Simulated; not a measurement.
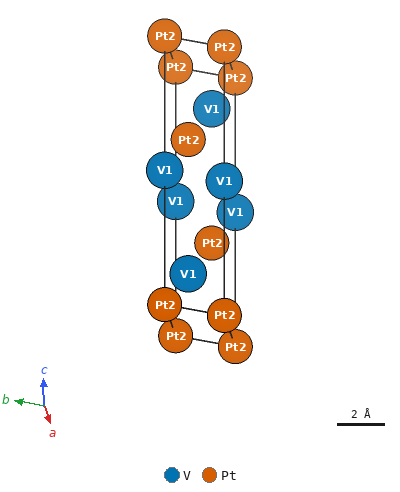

Figure 1. The structure (spheres-only view of the cell 3 times as large as that of the calculation, set on its symmetry axes, seen at an oblique angle; atoms are numbered from 1 in the order of the input).

Single-point calculation of VPt

System: VPt (R-3m, 2 atoms in the cell).
Method: DFT, r2SCAN, PAW with the program's default frozen-core files, scalar-relativistic, spin-polarised.

The structure derives from a Materials Project entry. It belongs to a series of runs on one base structure; here: total moment held at 0 μB, PAW files. Figures and captions count atoms from 1; the log counts them from 0 in places.

## Input
```yaml
crystal:
  lattice:
    - [1.3717760078, 0.7919952474, 4.4644864631]
    - [-1.3717760078, 0.7919952474, 4.4644864631]
    - [0.0, -1.5839904947, 4.4644864631]
  atoms:
    - { symbol: V, position: [0.5, 0.5, 0.5] }
    - { symbol: Pt, position: [0.0, 0.0, 0.0] }
magnetization:
  spin_polarized: true
  initial_magnetization: 0.0
  spin_locking: { lock_magnetization: hard }
kpoints:
  mp_grid: { grid: [16, 16, 16] }
scf:
  occupations: { method: fermi_dirac, width: 0.1 }
  lower_state_search: "off"
hamiltonian:
  xc: r2scan
  pseudopotentials: { kind: paw }
output:
  forces: true
  stress: true
  eigenvalues: true
  write_density: true
  write_potential: true
  elf: true
  volumetric_format: npy
```

Run as:
```bash
dft run input.yaml --threads 1 --pin off --max-ram 3072MiB --backend cpu --events-out ev --progress --plain --runs-dir out
```

## Log
```
Warning: output.stress: scf.convergence.dr2_threshold = 1e-7 eV (the SCF's general default) is looser than the 2e-10 eV advised for a printed stress (1e-10 eV for each atom of the cell: 2). What an SCF threshold leaves in a stress goes as its square root, and in the free energy as the threshold itself, and one threshold admits the most on a small cell: of the crystals measured, under no hybrid functional and no lock of the moments, on runs that ended without the residual-converged pass, on stresses that held no estimate of that error, the worst erred by over 100 MPa in a component at 1e-7 eV an atom and by under 5 at 1e-10. Set scf.convergence.dr2_threshold to 2e-10 eV or tighter. The threshold is an SCF's pass mark: one that does not reach it within its budget of iterations ends unconverged, or closes short of it on a stop that the run arms, and scf.convergence.dr2_threshold's page says what that costs each kind of run
basis.fft_grid_basis auto: the FFT boxes are laid along the combinations [[1, -1, 0], [0, 1, 0], [0, -1, 1]] of the cell's own vectors, 2.744, 4.737 and 2.744 Å long. The dense box has 24×36×24 points. Along the cell's own vectors, as sized, it would have 36×36×36, 2.25 times as many. Of the 12 symmetry operations that the crystal satisfies within crystal.symmetry.tolerance (time reversal apart; of a slab, those that keep its plane) the dense box along the cell's own vectors carries 12, and the one as laid loses 8 of those. basis.fft_grid_basis: typed keeps the cell's own vectors: state it where this run's energies or levels are differenced outside the engine with another run's, or held beside a run that keeps those vectors. Those combinations have planes normal to reciprocal vector 3, as the cell's own vectors have. Each planar average written beside output.write_density, output.write_potential has a row for each plane of the box: 24. The volumetric files lie along those combinations, not along the cell's own vectors: a cube or XSF file states them, and fields.json those of NumPy files.
Engine: dft, aarch64-unknown-linux-gnu
Pseudopotentials: kind: paw
Pseudopotential: V, paw, valence charge 13, recommended cutoff 500 eV (meta_gga), V.paw
Pseudopotential: Pt, paw, valence charge 18, recommended cutoff 500 eV (meta_gga), Pt.paw
Functional definition: r2SCAN
  parameter k0 = 0.174
  parameter k1 = 0.065
  parameter a1 = 4.9479
  exchange = r2scan_x(k0 = k0, k1 = k1, a1 = a1)
  correlation = r2scan_c
Crystal: 2 atoms, lattice volume = 29.102 Å³
Basis set: ecut = 500 eV, 707 PW (Γ), FFT grids on a1−a2, a2, −a2+a3, exchange–correlation on 96×144×96 points (64 copies of the dense FFT grid, shifted against one another)
Bands: 20, of which v1, the nominal top of the filled ones, is band 16 counted from 1 (15 counted from 0)
Symmetry: 12 space group operations
Space group: R-3m (ITA 166), of the structure as read, at distance tolerance 3.1e-5 Å
k-points: 417 of 4096
Non-local potential: V, projectors of the file, l = 0: 3, l = 1: 2, l = 2: 3, l = 3: 1
Non-local potential: Pt, projectors of the file, l = 0: 3, l = 1: 2, l = 2: 2, l = 3: 1
PAW form: soft (Blöchl's): semilocal exchange-correlation on the pseudo side does not see the compensation charge
PAW frozen core: V, regenerated for the run's functional (the file was generated under x = pbe(κ = 0.804, μ = 0.2195149727645171), c = pbe(β = 0.06672455060314922))
PAW frozen core: Pt, regenerated for the run's functional (the file was generated under x = pbe(κ = 0.804, μ = 0.2195149727645171), c = pbe(β = 0.06672455060314922))
PAW one-centre angular grid: V, 590 points (default); XC on 160 Gauss nodes
PAW one-centre angular grid: Pt, 590 points (default); XC on 160 Gauss nodes
Initial density: superposition of atomic densities (chi_scale 0.1, normalization cell, long waves kept (reshape's long-wave potential 0.00 eV rms))
Initial wavefunctions: pseudopotential atomic-orbital guess
Functional: x = r2scan, c = r2scan; τ floored in thin density (d = 2e-4 eV/Å³)
SCF iter   1: F=—  HF=-15466.841207 eV  |F-HF|=—  |Δ(HF+E_count)|=         —  Δρ=2.79e-1 (↑2.79e-1 ↓2.79e-1)  dr2=2.08e2  dr2_τ=1.60e0  dr2_m=0.00e0  M=0.000 μB ∫|m|=0.000 μB  β_m=0.30  ethr=3.10e-3  ⟨swp⟩=4.3  Hψ=31415  notcnv=0
preconditioner: auto → none  [metal: Δε(μ)=0.002 eV  Ē_g=5.241 eV  σ=0.100 eV  W_gap=0.00  n_scr=8 (ndim 8)  ℏωp=26.7 eV  f_vac=0.000  D(μ)=2.21/eV (n_scr^D=28)  sad-step TF]
SCF iter   2: F=—  HF=-15455.339923 eV  |F-HF|=—  |Δ(HF+E_count)|=    1.15e1  Δρ=9.46e-2 (↑9.46e-2 ↓9.46e-2)  dr2=9.21e0  dr2_τ=1.67e0  dr2_m=0.00e0  M=0.000 μB ∫|m|=0.000 μB  β_m=0.27  ethr=3.10e-3  ⟨swp⟩=3.3  Hψ=21130  notcnv=0
SCF iter   3: F=—  HF=-15455.097167 eV  |F-HF|=—  |Δ(HF+E_count)|=   2.43e-1  Δρ=6.50e-2 (↑6.50e-2 ↓6.50e-2)  dr2=6.00e0  dr2_τ=1.13e-1  dr2_m=0.00e0  M=0.000 μB ∫|m|=0.000 μB  β_m=0.31  ethr=3.10e-3  ⟨swp⟩=2.1  Hψ=17960  notcnv=0
SCF iter   4: F=—  HF=-15454.579053 eV  |F-HF|=—  |Δ(HF+E_count)|=   5.18e-1  Δρ=1.94e-2 (↑1.94e-2 ↓1.94e-2)  dr2=8.59e-1  dr2_τ=6.87e-3  dr2_m=0.00e0  M=0.000 μB ∫|m|=0.000 μB  β_m=0.36  ethr=3.10e-3  ⟨swp⟩=2.4  Hψ=16255  notcnv=0
SCF iter   5: F=—  HF=-15454.528352 eV  |F-HF|=—  |Δ(HF+E_count)|=   5.07e-2  Δρ=5.16e-3 (↑5.16e-3 ↓5.16e-3)  dr2=1.24e-2  dr2_τ=3.34e-4  dr2_m=0.00e0  M=0.000 μB ∫|m|=0.000 μB  β_m=0.67  ethr=2.77e-3  ⟨swp⟩=2.0  Hψ=12204  notcnv=0
SCF iter   6: F=—  HF=-15454.537835 eV  |F-HF|=—  |Δ(HF+E_count)|=   9.48e-3  Δρ=4.19e-3 (↑4.19e-3 ↓4.19e-3)  dr2=2.50e-2  dr2_τ=2.61e-4  dr2_m=0.00e0  M=0.000 μB ∫|m|=0.000 μB  β_m=0.67  ethr=3.99e-5  ⟨swp⟩=2.0  Hψ=15328  notcnv=0
SCF iter   7: F=—  HF=-15454.535299 eV  |F-HF|=—  |Δ(HF+E_count)|=   2.54e-3  Δρ=1.93e-3 (↑1.93e-3 ↓1.93e-3)  dr2=8.70e-3  dr2_τ=5.66e-5  dr2_m=0.00e0  M=0.000 μB ∫|m|=0.000 μB  β_m=0.84  ethr=3.99e-5  ⟨swp⟩=2.0  Hψ=10901  notcnv=0
SCF iter   8: F=—  HF=-15454.534615 eV  |F-HF|=—  |Δ(HF+E_count)|=   6.84e-4  Δρ=7.71e-4 (↑7.71e-4 ↓7.71e-4)  dr2=1.17e-3  dr2_τ=9.53e-6  dr2_m=0.00e0  M=0.000 μB ∫|m|=0.000 μB  β_m=0.90  ethr=2.81e-5  ⟨swp⟩=1.0  Hψ=8340  notcnv=0
SCF iter   9: F=—  HF=-15454.534524 eV  |F-HF|=—  |Δ(HF+E_count)|=   9.08e-5  Δρ=2.92e-4 (↑2.92e-4 ↓2.92e-4)  dr2=1.64e-4  dr2_τ=1.01e-6  dr2_m=0.00e0  M=0.000 μB ∫|m|=0.000 μB  β_m=0.95  ethr=3.78e-6  ⟨swp⟩=1.1  Hψ=8367  notcnv=0
SCF iter  10: F=—  HF=-15454.534510 eV  |F-HF|=—  |Δ(HF+E_count)|=   1.41e-5  Δρ=7.89e-5 (↑7.89e-5 ↓7.89e-5)  dr2=9.75e-6  dr2_τ=7.88e-8  dr2_m=0.00e0  M=0.000 μB ∫|m|=0.000 μB  β_m=0.78  ethr=5.28e-7  ⟨swp⟩=2.0  Hψ=9105  notcnv=0
SCF iter  11: F=—  HF=-15454.534510 eV  |F-HF|=—  |Δ(HF+E_count)|=   4.62e-7  Δρ=6.89e-6 (↑6.89e-6 ↓6.89e-6)  dr2=7.04e-8  dr2_τ=2.89e-9  dr2_m=0.00e0  M=0.000 μB ∫|m|=0.000 μB  β_m=0.73  ethr=3.23e-10  ⟨swp⟩=6.3  Hψ=50225  notcnv=0
SCF iter  12: F=-15454.534510 eV  HF=-15454.534510 eV  |F-HF|=1.06e-8  |Δ(HF+E_count)|=   5.56e-9  Δρ=2.55e-6 (↑2.55e-6 ↓2.55e-6)  dr2=1.21e-8  dr2_τ=1.19e-10  dr2_m=0.00e0  M=0.000 μB ∫|m|=0.000 μB  ethr=2.27e-10  ⟨swp⟩=5.1  Hψ=41709  notcnv=0
SCF 1 converged in 12 iterations: F = -15454.534510 eV  dr2 = 1.21e-8
  greatest PAW one-centre occupation: 1.000 electrons in one spin orbital (limit 2), on the Pt atom at site 1 (counted from 0), in its partial waves of l = 0
```

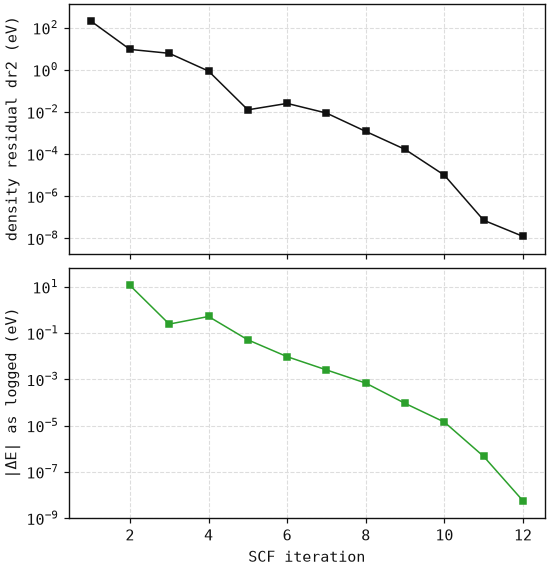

Figure 2. Convergence of the self-consistent field: density residual dr2 and size of the energy change against the SCF iteration. The residual comes down, with one marked jump up, by a factor of about 2, at step 6.

```
SCF converged after 12 iterations
Stability checked in part: among states of this total moment the steps that led to this state did not find it unstable. No probe was made; neither looks for a lower state of another moment (fixed_total_moment; see scf.lower_state_search)
Magnetization: 0.0000 μB (15.5000 up, 15.5000 down)
Absolute magnetization: 0.0000 μB (∫|ρ↑−ρ↓|)
Spin contamination: 0.0000 ħ² per cell (⟨S²⟩ above its minimum at these occupations)
Per-site moments (μB) at R_I (Å): [(0.0, 1.1290702765708067), (0.0, 1.1290702765708067)]
Free energy (F): -15454.534510 eV
Harris-Foulkes:  -15454.534510 eV  (|F-HF|=1.06e-8)
Internal energy: -15454.470205 eV  (E = F + TS)
E sigma→0 (E₀):  -15454.502357 eV
Entropy (-TS):   -0.064305 eV (-32.152 meV/atom)
Fermi energy:    20.035286 (↑ 20.035286, ↓ 20.035286) eV
--- Per-component energies (eV) ---
  E_band       = -334.711896
  E_kinetic    = 972.698248
  E_local      = -2467.834836  (includes V_loc(G=0)·N_el)
  E_nonlocal   = 154.206220
  E_hartree    = 997.977724
  E_xc         = -377.249192
  E_vxc        = -522.936158  (∫ρ·V_xc dr)
  E_paw        = -10600.099145  (= ΣΔE_a)
  E_vpaw       = -500.971416  (= ΣTr[D̂ρ^β])
  E_aug_tail   = 0.000360  (compensation charges beyond the density's cutoff)
  E_vtau       = 34.168764  (kinetic-family band-sum trace: ∫τ·v_τ [+ j·A + Jᵃ·Aᵃ] dr)
  E_ewald      = -4133.672308
  E_core_change = -0.497275  (= ΣΔE_core)
  E_smearing   = -0.064305  (= −TS)
  E_closure    = -0.000000  (closes the sum)
  Σ components = -15454.534510   (vs F -15454.534510, Δ=0.00e0)
--- Forces (eV/Å), atoms counted from 1 ---
  atom   1  V      0.00000000    -0.00000000     0.00000000
  atom   2  Pt    -0.00000000     0.00000000    -0.00000000
  max |Σ_I F_I| component: 1.26e-29 eV/Å
--- Stress (GPa, compression-positive) ---
       -5.473594       0.000000       0.000000
        0.000000      -5.473594       0.000000
        0.000000       0.000000      -5.161329
  P = ⅓ Tr σ = -5.3695 GPa (-53.695 kbar)
--- Band table (eV; the first three rows and the last of 834) ---
  k-point 0 ↑: bands = ["-81.0505", "-46.9448", "-34.6896", "-34.4205", "-34.4205", "-19.7451", "-19.2576", "-19.2576", "10.2349", "13.5567", "15.9234", "15.9234", "17.6930", "17.6930", "18.5707", "19.8102", "20.7349", "20.7349", "22.2512", "22.2512"]
  k-point 1 ↑: bands = ["-81.0494", "-46.9414", "-34.6873", "-34.4375", "-34.4246", "-19.7425", "-19.2792", "-19.2625", "10.3920", "13.6538", "15.8378", "16.0354", "17.4166", "17.6851", "18.6269", "19.7581", "20.6937", "20.7983", "22.2146", "22.5698"]
  k-point 2 ↑: bands = ["-81.0462", "-46.9316", "-34.6806", "-34.4855", "-34.4364", "-19.7351", "-19.3403", "-19.2765", "10.8473", "13.9262", "15.6228", "16.3632", "16.8034", "17.6604", "18.7710", "19.5937", "20.5389", "20.9868", "22.1107", "23.3803"]
  k-point 416 ↓: bands = ["-81.0505", "-46.9459", "-34.6839", "-34.4205", "-34.4205", "-19.7631", "-19.2582", "-19.2582", "11.1553", "14.4641", "15.4601", "16.0249", "16.0249", "18.1390", "18.1390", "18.9642", "20.2938", "20.2938", "21.7414", "21.7414"]
```

## File rho_z.tsv
```
# z_ang	rho[e/angstrom^3]	rho_spin[e/angstrom^3]
# format = dft-planar-average/11
# lattice	1.371776008	0.791995247	4.464486463
# lattice	-1.371776008	0.791995247	4.464486463
# lattice	0.000000000	-1.583990495	4.464486463
# sites	2
# site	23	0.000000000	0.000000000	6.696729695
# site	78	0.000000000	0.000000000	0.000000000
0.000000	1.371048e0	0.000000e0
0.197382	1.345337e0	0.000000e0
0.394763	1.271025e0	0.000000e0
0.592145	1.158471e0	0.000000e0
0.789526	1.028181e0	0.000000e0
0.986908	9.094128e-1	0.000000e0
1.184289	8.330268e-1	0.000000e0
1.381671	8.205852e-1	0.000000e0
1.579053	8.750557e-1	0.000000e0
1.776434	9.775817e-1	0.000000e0
1.973816	1.092322e0	0.000000e0
2.171197	1.179842e0	0.000000e0
2.368579	1.212189e0	0.000000e0
2.565961	1.179842e0	0.000000e0
2.763342	1.092322e0	0.000000e0
2.960724	9.775817e-1	0.000000e0
3.158105	8.750557e-1	0.000000e0
3.355487	8.205852e-1	0.000000e0
3.552868	8.330268e-1	0.000000e0
3.750250	9.094128e-1	0.000000e0
3.947632	1.028181e0	0.000000e0
4.145013	1.158471e0	0.000000e0
4.342395	1.271025e0	0.000000e0
4.539776	1.345337e0	0.000000e0
```

## File v_z.tsv
```
# z_ang	v_es[eV]	v_tot_up[eV]	v_tot_dn[eV]
# format = dft-planar-average/11
# xc	r2scan
# density_cutoff_ev	2000
# datasets	V=:simpson_from_first_knot:soft:shift=0	Pt=:simpson_from_first_knot:soft:shift=0
# lattice	1.371776008	0.791995247	4.464486463
# lattice	-1.371776008	0.791995247	4.464486463
# lattice	0.000000000	-1.583990495	4.464486463
# sites	2
# site	23	0.000000000	0.000000000	6.696729695
# site	78	0.000000000	0.000000000	0.000000000
0.000000	6.891782e0	-8.277656e0	-8.277656e0
0.197382	7.020978e0	-8.121593e0	-8.121593e0
0.394763	7.352127e0	-7.645774e0	-7.645774e0
0.592145	7.759852e0	-6.969705e0	-6.969705e0
0.789526	8.207348e0	-6.251403e0	-6.251403e0
0.986908	8.757409e0	-5.461164e0	-5.461164e0
1.184289	9.465044e0	-4.533601e0	-4.533601e0
1.381671	1.031048e1	-3.543996e0	-3.543996e0
1.579053	1.118435e1	-2.593845e0	-2.593845e0
1.776434	1.193126e1	-1.772941e0	-1.772941e0
1.973816	1.243349e1	-1.207747e0	-1.207747e0
2.171197	1.268518e1	-9.351928e-1	-9.351928e-1
2.368579	1.275696e1	-8.636314e-1	-8.636314e-1
2.565961	1.268518e1	-9.351928e-1	-9.351928e-1
2.763342	1.243349e1	-1.207747e0	-1.207747e0
2.960724	1.193126e1	-1.772941e0	-1.772941e0
3.158105	1.118435e1	-2.593845e0	-2.593845e0
3.355487	1.031048e1	-3.543996e0	-3.543996e0
3.552868	9.465044e0	-4.533601e0	-4.533601e0
3.750250	8.757409e0	-5.461164e0	-5.461164e0
3.947632	8.207348e0	-6.251403e0	-6.251403e0
4.145013	7.759852e0	-6.969705e0	-6.969705e0
4.342395	7.352127e0	-7.645774e0	-7.645774e0
4.539776	7.020978e0	-8.121593e0	-8.121593e0
```

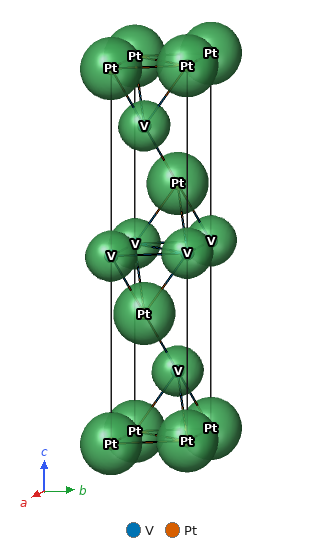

Figure 3. Isosurface of the valence electron density at 0.6 e/Å³ (green), seen slightly off an axis. Sticks mark near contacts. The outline is the cell set on symmetry axes. At this value the density breaks into separate islands; it holds about 80 % of the electrons treated as valence (semicore included). It is pinched off along the V–Pt (2.74 Å), V–V (2.74 Å) and Pt–Pt (2.74 Å) contacts. On the grid the lowest density along these lines, outside the cores, is 0.29 e/Å³ (V–Pt, 2.74 Å), 0.26 e/Å³ (V–V, 2.74 Å) and 0.4 e/Å³ (Pt–Pt, 2.74 Å). Core electrons are frozen (PAW), so the fields are smoothed inside the atomic spheres.

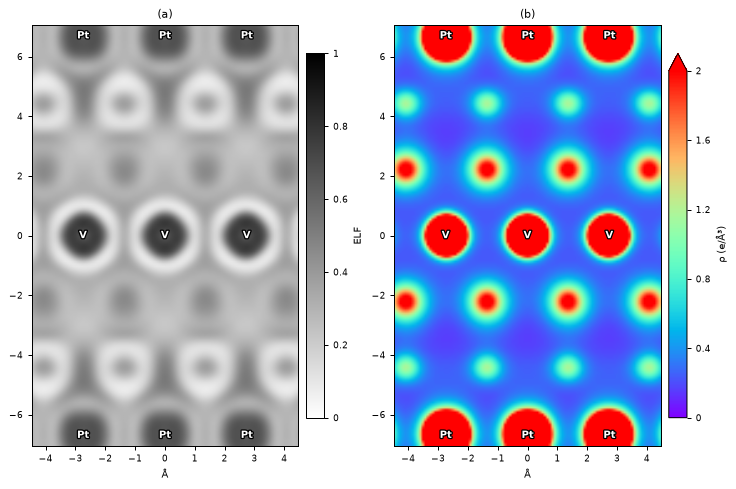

Figure 4. (a) ELF; (b) valence electron density on the (100) plane of the conventional cell. The plane passes through V and Pt nuclei. V–V (2.74 Å): ρ is about 0.25 e/Å³ halfway; the ELF is about 0.30 at the midpoint; no shared electron pair. Pt–Pt (2.74 Å): ρ at the midpoint is about 0.4 e/Å³; the ELF is about 0.30 at the midpoint; no shared electron pair. Away from the nuclei the density in this plane falls to 0.16 e/Å³ at its lowest.5. The strong features right at V and Pt lie inside the PAW spheres (semicore, d or f shells) and say nothing about bonding.

## Results in brief

| quantity | value |
| --- | --- |
| outcome | converged |
| space group (tolerance 0.01 Å) | R-3m (166) |
| electrons treated | 31 |
| free energy | −15454.5345 eV |
| Fermi energy | 20.035 eV |
| net moment of the cell | 0.00 μB |
| integrated absolute moment | 0.00 μB |
| pressure | −5.37 GPa |
| largest force (length of the vector) | under 0.001 eV/Å |
| hardware | 1 thread of Arm Neoverse V1, 24 GiB of memory available, shared host |
| wall time | 65 s |
| peak memory | 0.71 GiB |

## Notes

Warnings of the run: the SCF threshold is looser than advised for the printed stress. Spin–orbit coupling is left out, which matters for Pt. The cell is under a tension of 5.4 GPa at this level, so it is not at its equilibrium volume.
